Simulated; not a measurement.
# GeHBr (triplet): PBE, r2SCAN, PBE0, B3LYP, wB97M-V, B2PLYP over vertical spin and charge gaps, cc-pVTZ

Aim: run GeHBr (triplet) with these functionals over vertical spin and charge gaps, and hold them against the top wave-function level at the same points.

Program: an electronic-structure code, Gaussian basis. Level of theory: cc-pVTZ, all electrons in the functionals, frozen cores in the correlation of double hybrids and RPA. These are calculated values, not measurements.

The runs, in order: PBE, r2SCAN, PBE0, B3LYP, wB97M-V, B2PLYP, at charge 0, triplet; charge 0, singlet; charge 0, quintet; charge 1, doublet; charge 1, quartet.

8 further runs of the same task are left out: 2 for a known fault of the program, 6 set aside as unsound or not needed.

## Step 1: The geometry

The geometry is a PBE0/def2-TZVP stationary point (not a proven minimum). No spin-orbit coupling is included. The filled d shell of Ge, Br may be among the frozen orbitals whatever the setting's name suggests; the logs give the count.

3 atoms, charge 0, spin multiplicity 3.

Atoms are counted from 1 here; the program's logs count them from 0.

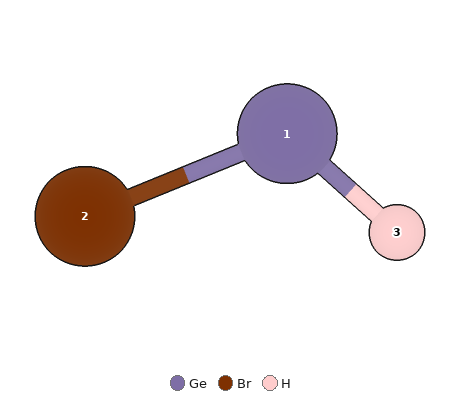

The structure; germanium purple, bromine brown, hydrogen pink; atoms are numbered from 1 in the order of the file.

No dispersion term is added; wB97M-V holds VV10 nonlocal correlation. B3LYP takes the VWN-RPA correlation.

The geometry shown and the zero of energy belong to the point charge 0, triplet. The yardstick, UCCSDT(Q), and other wave-function levels (R restricted, U unrestricted, valence and pair active spaces) come from earlier runs.

## Step 2: PBE, charge 0, triplet

Input file in.yaml:

```yaml
crystal:
  periodic: [false, false, false]
  atoms:
    - {symbol: Ge, position_ang: [0.000000, -0.482260, 0.527082]}
    - {symbol: Br, position_ang: [0.000000, -0.416051, -1.771802]}
    - {symbol: H, position_ang: [0.000000, 0.898312, 1.244719]}
basis:
  gaussian: {orbitals: cc-pVTZ}
magnetization: {spin_polarized: true, initial_magnetization: 2}
hamiltonian: {xc: {name: PBE}}
output: {orbitals: {seedname: orbitals}}
```

Launch:

```sh
dft run in.yaml --threads 1 --pin off --events-out ev --progress --plain --max-ram 4096MiB --backend cpu
```

Output (excerpt; [...] marks lines left out):

```text
Functional definition: PBE
  name "PBE"
  cite "Perdew, Burke & Ernzerhof, Phys. Rev. Lett. 77, 3865 (1996) doi:10.1103/PhysRevLett.77.3865"
  parent pbe
[...]
791 factors; their error is unknown
[...]
mean field -126562.78748986 eV, -4651.0966529139 hartree, gradient 1.8e-5 eV, S^2 2.002837; 0 other end points of the search recorded, 0 dependent functions left out
reference -126562.78752301 eV, -4651.0966541320 hartree; 35, 33 occupied and 65, 67 virtual orbitals, 791 factors
Total energy: -126562.78752301 eV, -4651.0966541320 hartree
```

Run time: 2.2 s. Hardware: 1 thread of AMD EPYC 7R13, shared host.

From the report: ⟨S²⟩ of the determinant 2.003 (pure triplet: 2.00).

## Step 3: PBE, charge 0, singlet

in.yaml: that of step 2 with these lines changed.

```diff
@@ -8,3 +8,3 @@
   gaussian: {orbitals: cc-pVTZ}
-magnetization: {spin_polarized: true, initial_magnetization: 2}
+magnetization: {spin_polarized: true, initial_magnetization: 0}
 hamiltonian: {xc: {name: PBE}}
```

Launched as before.

Output (excerpt; [...] marks lines left out):

```text
Functional definition: PBE
  name "PBE"
  cite "Perdew, Burke & Ernzerhof, Phys. Rev. Lett. 77, 3865 (1996) doi:10.1103/PhysRevLett.77.3865"
  parent pbe
[...]
791 factors; their error is unknown
[...]
mean field -126564.05451419 eV, -4651.1432151990 hartree, gradient 1.1e-5 eV, S^2 0.000000; 1 other end points of the search recorded, 0 dependent functions left out
reference -126564.05454385 eV, -4651.1432162892 hartree; 34, 34 occupied and 66, 66 virtual orbitals, 791 factors
Total energy: -126564.05454385 eV, -4651.1432162892 hartree
```

Run time: 2.7 s. Hardware: 1 thread of AMD EPYC 7R13, shared host.

From the report: ⟨S²⟩ of the determinant 0.000 (pure singlet: 0.00).

From charge 0, triplet: -1.267 eV.

## Step 4: PBE, charge 0, quintet

in.yaml: that of step 3 with these lines changed.

```diff
@@ -8,3 +8,3 @@
   gaussian: {orbitals: cc-pVTZ}
-magnetization: {spin_polarized: true, initial_magnetization: 0}
+magnetization: {spin_polarized: true, initial_magnetization: 4}
 hamiltonian: {xc: {name: PBE}}
```

The command is unchanged.

Output (excerpt; [...] marks lines left out):

```text
Functional definition: PBE
  name "PBE"
  cite "Perdew, Burke & Ernzerhof, Phys. Rev. Lett. 77, 3865 (1996) doi:10.1103/PhysRevLett.77.3865"
  parent pbe
[...]
791 factors; their error is unknown
[...]
mean field -126556.67541428 eV, -4650.8720382790 hartree, gradient 4.4e-6 eV, S^2 6.003197; 7 other end points of the search recorded, 0 dependent functions left out
reference -126556.67544704 eV, -4650.8720394831 hartree; 36, 32 occupied and 64, 68 virtual orbitals, 791 factors
Total energy: -126556.67544704 eV, -4650.8720394831 hartree
```

Run time: 12 s. Hardware: 1 thread of AMD EPYC 7R13, shared host.

From the report: ⟨S²⟩ of the determinant 6.003 (pure quintet: 6.00).

From charge 0, triplet: +6.112 eV.

## Step 5: PBE, charge 1, doublet

in.yaml: that of step 4 with these lines changed.

```diff
@@ -8,3 +8,4 @@
   gaussian: {orbitals: cc-pVTZ}
-magnetization: {spin_polarized: true, initial_magnetization: 4}
+total_charge: 1
+magnetization: {spin_polarized: true, initial_magnetization: 1}
 hamiltonian: {xc: {name: PBE}}
```

The command is unchanged.

Output (excerpt; [...] marks lines left out):

```text
Functional definition: PBE
  name "PBE"
  cite "Perdew, Burke & Ernzerhof, Phys. Rev. Lett. 77, 3865 (1996) doi:10.1103/PhysRevLett.77.3865"
  parent pbe
[...]
791 factors; their error is unknown
[...]
mean field -126555.35657929 eV, -4650.8235719874 hartree, gradient 5.3e-5 eV, S^2 0.753791; 1 other end points of the search recorded, 0 dependent functions left out
reference -126555.35661180 eV, -4650.8235731818 hartree; 34, 33 occupied and 66, 67 virtual orbitals, 791 factors
Total energy: -126555.35661180 eV, -4650.8235731818 hartree
```

Wall time 3.4 s (1 thread of AMD EPYC 7R13, shared host).

From the report: ⟨S²⟩ of the determinant 0.754 (pure doublet: 0.75).

From charge 0, triplet: +7.431 eV.

## Step 6: PBE, charge 1, quartet

in.yaml: that of step 5 with these lines changed.

```diff
@@ -9,3 +9,3 @@
 total_charge: 1
-magnetization: {spin_polarized: true, initial_magnetization: 1}
+magnetization: {spin_polarized: true, initial_magnetization: 3}
 hamiltonian: {xc: {name: PBE}}
```

Same command.

Output (excerpt; [...] marks lines left out):

```text
Functional definition: PBE
  name "PBE"
  cite "Perdew, Burke & Ernzerhof, Phys. Rev. Lett. 77, 3865 (1996) doi:10.1103/PhysRevLett.77.3865"
  parent pbe
[...]
791 factors; their error is unknown
[...]
mean field -126551.59497755 eV, -4650.6853356728 hartree, gradient 4.1e-6 eV, S^2 3.754258; 6 other end points of the search recorded, 0 dependent functions left out
reference -126551.59501306 eV, -4650.6853369780 hartree; 35, 32 occupied and 65, 68 virtual orbitals, 791 factors
Total energy: -126551.59501306 eV, -4650.6853369780 hartree
```

It took 14 s on 1 thread of AMD EPYC 7R13, shared host.

From the report: ⟨S²⟩ of the determinant 3.754 (pure quartet: 3.75).

From charge 0, triplet: +11.193 eV.

## Step 7: r2SCAN, charge 0, triplet

in.yaml: that of step 6 with these lines changed.

```diff
@@ -8,5 +8,3 @@
   gaussian: {orbitals: cc-pVTZ}
-total_charge: 1
-magnetization: {spin_polarized: true, initial_magnetization: 3}
-hamiltonian: {xc: {name: PBE}}
-output: {orbitals: {seedname: orbitals}}
+magnetization: {spin_polarized: true, initial_magnetization: 2}
+hamiltonian: {xc: {name: r2SCAN}}
```

The command is unchanged.

Output (excerpt; [...] marks lines left out):

```text
Functional definition: r2SCAN
  name "r2SCAN"
  cite "Furness, Kaplan, Ning, Perdew & Sun, J. Phys. Chem. Lett. 11, 8208 (2020) doi:10.1021/acs.jpclett.0c02405"
  cite "Furness, Kaplan, Ning, Perdew & Sun, J. Phys. Chem. Lett. 11, 9248 (2020) doi:10.1021/acs.jpclett.0c03077"
  parent r2scan
[...]
791 factors; their error is unknown
[...]
mean field -126581.30376608 eV, -4651.7771135140 hartree, gradient 2.1e-5 eV, S^2 2.005976; 0 other end points of the search recorded, 0 dependent functions left out
reference -126581.30377775 eV, -4651.7771139429 hartree; 35, 33 occupied and 65, 67 virtual orbitals, 791 factors
Total energy: -126581.30377775 eV, -4651.7771139429 hartree
```

Run time: 5.5 s. Hardware: 1 thread of AMD EPYC 7R13, shared host.

From the report: ⟨S²⟩ of the determinant 2.006 (pure triplet: 2.00).

## Step 8: r2SCAN, charge 0, singlet

in.yaml: that of step 7 with these lines changed.

```diff
@@ -8,3 +8,4 @@
   gaussian: {orbitals: cc-pVTZ}
-magnetization: {spin_polarized: true, initial_magnetization: 2}
+magnetization: {spin_polarized: true, initial_magnetization: 0}
 hamiltonian: {xc: {name: r2SCAN}}
+output: {forces: true}
```

Launched as before.

Output (excerpt; [...] marks lines left out):

```text
Functional definition: r2SCAN
  name "r2SCAN"
  cite "Furness, Kaplan, Ning, Perdew & Sun, J. Phys. Chem. Lett. 11, 8208 (2020) doi:10.1021/acs.jpclett.0c02405"
  cite "Furness, Kaplan, Ning, Perdew & Sun, J. Phys. Chem. Lett. 11, 9248 (2020) doi:10.1021/acs.jpclett.0c03077"
  parent r2scan
[...]
791 factors; their error is unknown
[...]
reference -126582.36680720 eV, -4651.8161795548 hartree; 34, 34 occupied and 66, 66 virtual orbitals, 791 factors
Total energy: -126582.36680720 eV, -4651.8161795548 hartree
Atom 0 at     0.000000    -0.482260     0.527082 Å, force    -0.000000    -1.864338     1.025486 eV/Å
Atom 1 at     0.000000    -0.416051    -1.771802 Å, force    -0.000000     0.705521    -0.475863 eV/Å
Atom 2 at     0.000000     0.898312     1.244719 Å, force    -0.000000     1.158817    -0.549623 eV/Å
Dipole moment:     0.000000     0.076890     0.214669 e Å
```

It took 14 s on 1 thread of AMD EPYC 7R13, shared host; peak memory 0.25 GiB.

From the report: ⟨S²⟩ of the determinant 0.000 (pure singlet: 0.00).

From charge 0, triplet: -1.063 eV.

## Step 9: r2SCAN, charge 0, quintet

in.yaml: that of step 8 with these lines changed.

```diff
@@ -8,3 +8,3 @@
   gaussian: {orbitals: cc-pVTZ}
-magnetization: {spin_polarized: true, initial_magnetization: 0}
+magnetization: {spin_polarized: true, initial_magnetization: 4}
 hamiltonian: {xc: {name: r2SCAN}}
```

The command is unchanged.

Output:

```text
Functional definition: r2SCAN
  name "r2SCAN"
  cite "Furness, Kaplan, Ning, Perdew & Sun, J. Phys. Chem. Lett. 11, 8208 (2020) doi:10.1021/acs.jpclett.0c02405"
  cite "Furness, Kaplan, Ning, Perdew & Sun, J. Phys. Chem. Lett. 11, 9248 (2020) doi:10.1021/acs.jpclett.0c03077"
  parent r2scan
  parameter k0 = 0.174
  parameter k1 = 0.065
  parameter a1 = 4.9479
  exchange = r2scan_x(k0 = k0, k1 = k1, a1 = a1)
  correlation = r2scan_c
791 factors; their error is unknown
mean field evaluation 1: about -126572.7783 eV, gradient 1.7e1 eV
mean field evaluation 2: about -126562.8676 eV, gradient 3.7e1 eV
mean field evaluation 4: about -126575.0417 eV, gradient 2.7e0 eV
mean field evaluation 8: about -126575.0879 eV, gradient 1.0e-1 eV
mean field evaluation 16: about -126575.0880 eV, gradient 9.0e-5 eV
mean field evaluation 32: about -126575.1519 eV, gradient 7.8e-3 eV
mean field evaluation 64: about -126575.0873 eV, gradient 1.3e-3 eV
mean field -126575.15186982 eV, -4651.5510354963 hartree, gradient 3.5e-6 eV, S^2 6.007425; 7 other end points of the search recorded, 0 dependent functions left out
the calculation of the forces begins
reference -126575.15188176 eV, -4651.5510359351 hartree; 36, 32 occupied and 64, 68 virtual orbitals, 791 factors
Total energy: -126575.15188176 eV, -4651.5510359351 hartree
Atom 0 at     0.000000    -0.482260     0.527082 Å, force     0.000000     0.381803     5.197403 eV/Å
Atom 1 at     0.000000    -0.416051    -1.771802 Å, force     0.000000    -0.345126    -6.042831 eV/Å
Atom 2 at     0.000000     0.898312     1.244719 Å, force    -0.000000    -0.036676     0.845429 eV/Å
Dipole moment:     0.000000    -0.037843    -0.516724 e Å
```

Run time: 39 s. Hardware: 1 thread of AMD EPYC 7R13, shared host; peak memory 0.26 GiB.

From the report: ⟨S²⟩ of the determinant 6.007 (pure quintet: 6.00).

From charge 0, triplet: +6.152 eV.

## Step 10: r2SCAN, charge 1, doublet

in.yaml: that of step 9 with these lines changed.

```diff
@@ -8,3 +8,4 @@
   gaussian: {orbitals: cc-pVTZ}
-magnetization: {spin_polarized: true, initial_magnetization: 4}
+total_charge: 1
+magnetization: {spin_polarized: true, initial_magnetization: 1}
 hamiltonian: {xc: {name: r2SCAN}}
```

Same command.

Output:

```text
Functional definition: r2SCAN
  name "r2SCAN"
  cite "Furness, Kaplan, Ning, Perdew & Sun, J. Phys. Chem. Lett. 11, 8208 (2020) doi:10.1021/acs.jpclett.0c02405"
  cite "Furness, Kaplan, Ning, Perdew & Sun, J. Phys. Chem. Lett. 11, 9248 (2020) doi:10.1021/acs.jpclett.0c03077"
  parent r2scan
  parameter k0 = 0.174
  parameter k1 = 0.065
  parameter a1 = 4.9479
  exchange = r2scan_x(k0 = k0, k1 = k1, a1 = a1)
  correlation = r2scan_c
791 factors; their error is unknown
mean field evaluation 1: about -126570.3982 eV, gradient 2.3e1 eV
mean field evaluation 2: about -126523.9560 eV, gradient 7.9e1 eV
mean field evaluation 4: about -126573.3316 eV, gradient 6.4e0 eV
mean field evaluation 8: about -126573.6203 eV, gradient 1.3e-1 eV
mean field evaluation 16: about -126573.6151 eV, gradient 2.0e-4 eV
mean field -126573.61506250 eV, -4651.4945588692 hartree, gradient 3.3e-5 eV, S^2 0.759078; 0 other end points of the search recorded, 0 dependent functions left out
the calculation of the forces begins
reference -126573.61507467 eV, -4651.4945593165 hartree; 34, 33 occupied and 66, 67 virtual orbitals, 791 factors
Total energy: -126573.61507467 eV, -4651.4945593165 hartree
Atom 0 at     0.000000    -0.482260     0.527082 Å, force    -0.000000    -0.295111    -1.459005 eV/Å
Atom 1 at     0.000000    -0.416051    -1.771802 Å, force    -0.000000    -0.002513     1.365605 eV/Å
Atom 2 at     0.000000     0.898312     1.244719 Å, force    -0.000000     0.297624     0.093400 eV/Å
Dipole moment:     0.000000     0.090461     0.796137 e Å
```

Run time: 6.5 s. Hardware: 1 thread of AMD EPYC 7R13, shared host.

From the report: ⟨S²⟩ of the determinant 0.759 (pure doublet: 0.75).

From charge 0, triplet: +7.689 eV.

## Step 11: r2SCAN, charge 1, quartet

in.yaml: that of step 10 with these lines changed.

```diff
@@ -9,4 +9,3 @@
 total_charge: 1
-magnetization: {spin_polarized: true, initial_magnetization: 1}
+magnetization: {spin_polarized: true, initial_magnetization: 3}
 hamiltonian: {xc: {name: r2SCAN}}
-output: {forces: true}
```

The command is unchanged.

Output (excerpt; [...] marks lines left out):

```text
Functional definition: r2SCAN
  name "r2SCAN"
  cite "Furness, Kaplan, Ning, Perdew & Sun, J. Phys. Chem. Lett. 11, 8208 (2020) doi:10.1021/acs.jpclett.0c02405"
  cite "Furness, Kaplan, Ning, Perdew & Sun, J. Phys. Chem. Lett. 11, 9248 (2020) doi:10.1021/acs.jpclett.0c03077"
  parent r2scan
[...]
791 factors; their error is unknown
[...]
mean field -126570.06613340 eV, -4651.3641381302 hartree, gradient 2.7e-6 eV, S^2 3.759198; 6 other end points of the search recorded, 0 dependent functions left out
reference -126570.06614610 eV, -4651.3641385972 hartree; 35, 32 occupied and 65, 68 virtual orbitals, 791 factors
Total energy: -126570.06614610 eV, -4651.3641385972 hartree
```

Run time: 42 s. Hardware: 1 thread of AMD EPYC 7R13, shared host; peak memory 0.26 GiB.

From the report: ⟨S²⟩ of the determinant 3.759 (pure quartet: 3.75).

From charge 0, triplet: +11.238 eV.

## Step 12: PBE0, charge 0, triplet

in.yaml: that of step 11 with these lines changed.

```diff
@@ -8,4 +8,4 @@
   gaussian: {orbitals: cc-pVTZ}
-total_charge: 1
-magnetization: {spin_polarized: true, initial_magnetization: 3}
-hamiltonian: {xc: {name: r2SCAN}}
+magnetization: {spin_polarized: true, initial_magnetization: 2}
+hamiltonian: {xc: {name: PBE0}}
+output: {orbitals: {seedname: orbitals}}
```

Launched as before.

Output (excerpt; [...] marks lines left out):

```text
Functional definition: PBE0
  name "PBE0"
  cite "Adamo & Barone, J. Chem. Phys. 110, 6158 (1999) doi:10.1063/1.478522"
  cite "Perdew, Burke & Ernzerhof, Phys. Rev. Lett. 77, 3865 (1996) doi:10.1103/PhysRevLett.77.3865"
  parent pbe
[...]
643 factors; integrals over basis functions are off by at most 6.4e-4 eV
[...]
mean field -126566.69692185 eV, -4651.2403218894 hartree, gradient 2.4e-5 eV, S^2 2.004448; 0 other end points of the search recorded, 0 dependent functions left out
reference -126566.69694687 eV, -4651.2403228089 hartree; 35, 33 occupied and 65, 67 virtual orbitals, 643 factors
Total energy: -126566.69694687 eV, -4651.2403228089 hartree
```

It took 4.3 s on 1 thread of AMD EPYC 7R13, shared host; peak memory 0.26 GiB.

From the report: ⟨S²⟩ of the determinant 2.004 (pure triplet: 2.00).

## Step 13: PBE0, charge 0, singlet

in.yaml: that of step 12 with these lines changed.

```diff
@@ -8,4 +8,4 @@
   gaussian: {orbitals: cc-pVTZ}
-magnetization: {spin_polarized: true, initial_magnetization: 2}
+magnetization: {spin_polarized: true, initial_magnetization: 0}
 hamiltonian: {xc: {name: PBE0}}
-output: {orbitals: {seedname: orbitals}}
+output: {forces: true, orbitals: {seedname: orbitals}}
```

Launched as before.

Output (excerpt; [...] marks lines left out):

```text
Functional definition: PBE0
  name "PBE0"
  cite "Adamo & Barone, J. Chem. Phys. 110, 6158 (1999) doi:10.1063/1.478522"
  cite "Perdew, Burke & Ernzerhof, Phys. Rev. Lett. 77, 3865 (1996) doi:10.1103/PhysRevLett.77.3865"
  parent pbe
[...]
643 factors; integrals over basis functions are off by at most 6.4e-4 eV
[...]
reference -126567.87913725 eV, -4651.2837675043 hartree; 34, 34 occupied and 66, 66 virtual orbitals, 643 factors
Total energy: -126567.87913725 eV, -4651.2837675043 hartree
Atom 0 at     0.000000    -0.482260     0.527082 Å, force    -0.000000    -1.878420     0.989650 eV/Å
Atom 1 at     0.000000    -0.416051    -1.771802 Å, force    -0.000000     0.693466    -0.473576 eV/Å
Atom 2 at     0.000000     0.898312     1.244719 Å, force     0.000000     1.184954    -0.516073 eV/Å
Dipole moment:     0.000000     0.078607     0.240886 e Å
```

It took 7 s on 1 thread of AMD EPYC 7R13, shared host; peak memory 0.29 GiB.

From the report: ⟨S²⟩ of the determinant 0.000 (pure singlet: 0.00).

From charge 0, triplet: -1.182 eV.

## Step 14: PBE0, charge 0, quintet

in.yaml: that of step 13 with these lines changed.

```diff
@@ -8,3 +8,3 @@
   gaussian: {orbitals: cc-pVTZ}
-magnetization: {spin_polarized: true, initial_magnetization: 0}
+magnetization: {spin_polarized: true, initial_magnetization: 4}
 hamiltonian: {xc: {name: PBE0}}
```

Same command.

Output:

```text
Functional definition: PBE0
  name "PBE0"
  cite "Adamo & Barone, J. Chem. Phys. 110, 6158 (1999) doi:10.1063/1.478522"
  cite "Perdew, Burke & Ernzerhof, Phys. Rev. Lett. 77, 3865 (1996) doi:10.1103/PhysRevLett.77.3865"
  parent pbe
  parameter a = 0.25
  parameter kappa = 0.804
  parameter beta = 0.06672455060314922
  exchange = (1 - a)*pbe_x(kappa = kappa, mu = beta*pi^2/3) + a*exact_x
  correlation = pbe_c(beta = beta)
643 factors; integrals over basis functions are off by at most 6.4e-4 eV
mean field evaluation 1: about -126558.8649 eV, gradient 1.4e1 eV
mean field evaluation 2: about -126553.8955 eV, gradient 2.8e1 eV
mean field evaluation 4: about -126560.4975 eV, gradient 1.7e0 eV
mean field evaluation 8: about -126560.5572 eV, gradient 2.1e-1 eV
mean field evaluation 16: about -126560.5581 eV, gradient 3.5e-3 eV
mean field evaluation 32: about -126560.5435 eV, gradient 9.5e-2 eV
mean field -126560.55806850 eV, -4651.0147231900 hartree, gradient 4.5e-6 eV, S^2 6.005283; 3 other end points of the search recorded, 0 dependent functions left out
the calculation of the forces begins
reference -126560.55809338 eV, -4651.0147241044 hartree; 36, 32 occupied and 64, 68 virtual orbitals, 643 factors
Total energy: -126560.55809338 eV, -4651.0147241044 hartree
Atom 0 at     0.000000    -0.482260     0.527082 Å, force    -0.000000     0.404785     5.275244 eV/Å
Atom 1 at     0.000000    -0.416051    -1.771802 Å, force     0.000000    -0.349587    -6.122283 eV/Å
Atom 2 at     0.000000     0.898312     1.244719 Å, force     0.000000    -0.055198     0.847039 eV/Å
Dipole moment:     0.000000    -0.040124    -0.539210 e Å
```

Run time: 10 s. Hardware: 1 thread of AMD EPYC 7R13, shared host; peak memory 0.3 GiB.

From the report: ⟨S²⟩ of the determinant 6.005 (pure quintet: 6.00).

From charge 0, triplet: +6.139 eV.

## Step 15: PBE0, charge 1, doublet

in.yaml: that of step 14 with these lines changed.

```diff
@@ -8,3 +8,4 @@
   gaussian: {orbitals: cc-pVTZ}
-magnetization: {spin_polarized: true, initial_magnetization: 4}
+total_charge: 1
+magnetization: {spin_polarized: true, initial_magnetization: 1}
 hamiltonian: {xc: {name: PBE0}}
```

Same command.

Output:

```text
Functional definition: PBE0
  name "PBE0"
  cite "Adamo & Barone, J. Chem. Phys. 110, 6158 (1999) doi:10.1063/1.478522"
  cite "Perdew, Burke & Ernzerhof, Phys. Rev. Lett. 77, 3865 (1996) doi:10.1103/PhysRevLett.77.3865"
  parent pbe
  parameter a = 0.25
  parameter kappa = 0.804
  parameter beta = 0.06672455060314922
  exchange = (1 - a)*pbe_x(kappa = kappa, mu = beta*pi^2/3) + a*exact_x
  correlation = pbe_c(beta = beta)
643 factors; integrals over basis functions are off by at most 6.4e-4 eV
mean field evaluation 1: about -126556.0633 eV, gradient 2.1e1 eV
mean field evaluation 2: about -126531.9727 eV, gradient 6.4e1 eV
mean field evaluation 4: about -126558.9898 eV, gradient 3.1e0 eV
mean field evaluation 8: about -126559.0777 eV, gradient 1.5e-1 eV
mean field evaluation 16: about -126559.0781 eV, gradient 3.8e-4 eV
mean field -126559.07808368 eV, -4650.9603347509 hartree, gradient 3.2e-5 eV, S^2 0.757536; 0 other end points of the search recorded, 0 dependent functions left out
the calculation of the forces begins
reference -126559.07810823 eV, -4650.9603356532 hartree; 34, 33 occupied and 66, 67 virtual orbitals, 643 factors
Total energy: -126559.07810823 eV, -4650.9603356532 hartree
Atom 0 at     0.000000    -0.482260     0.527082 Å, force     0.000000    -0.293141    -1.513093 eV/Å
Atom 1 at     0.000000    -0.416051    -1.771802 Å, force    -0.000000    -0.015380     1.393961 eV/Å
Atom 2 at     0.000000     0.898312     1.244719 Å, force     0.000000     0.308521     0.119131 eV/Å
Dipole moment:     0.000000     0.085759     0.825911 e Å
```

Wall time 5.5 s (1 thread of AMD EPYC 7R13, shared host); peak memory 0.26 GiB.

From the report: ⟨S²⟩ of the determinant 0.758 (pure doublet: 0.75).

From charge 0, triplet: +7.619 eV.

[end of part 1 of 3]
